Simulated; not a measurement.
Structure data:

```
CELL_PARAMETERS angstrom
5.04398 0.00000 0.00000
0.00000 5.04398 0.00000
0.00000 0.00000 4.62751
ATOMIC_POSITIONS crystal
Ca 0.04383 0.50000 0.54383
Pb 0.50000 0.50000 0.00000
Ca 0.54383 0.00000 0.54383
Pb 0.00000 0.00000 0.00000
```

### What crystal do these data define?

Its composition is CaPb. The atoms follow space group Cm (No. 8); the Bravais lattice is base-centred monoclinic. With Z = 2, the cell contains 2 Ca, 2 Pb.

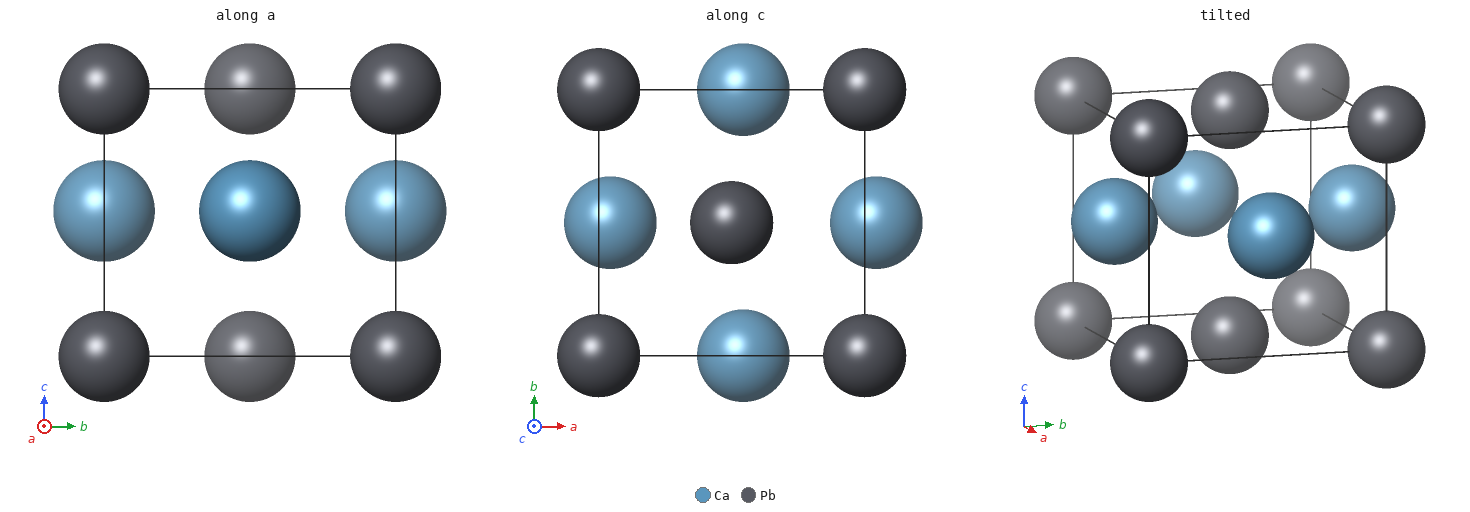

Spheres-only drawing of the structure, looking along the a axis, along the c axis and slightly off an axis. Atoms at the boundary of the conventional unit cell (the box) are drawn once for each face, edge or corner they touch. Colours: calcium blue, lead dark grey.

The cell started as a structure listed in the Materials Project. The cell was then strained or its atoms displaced on purpose. It went into a calculation with the program.

Cost: the LDA single point behind this (2 atoms in its input) took 19 s of wall time on one thread (processor not recorded). The program was a development build.
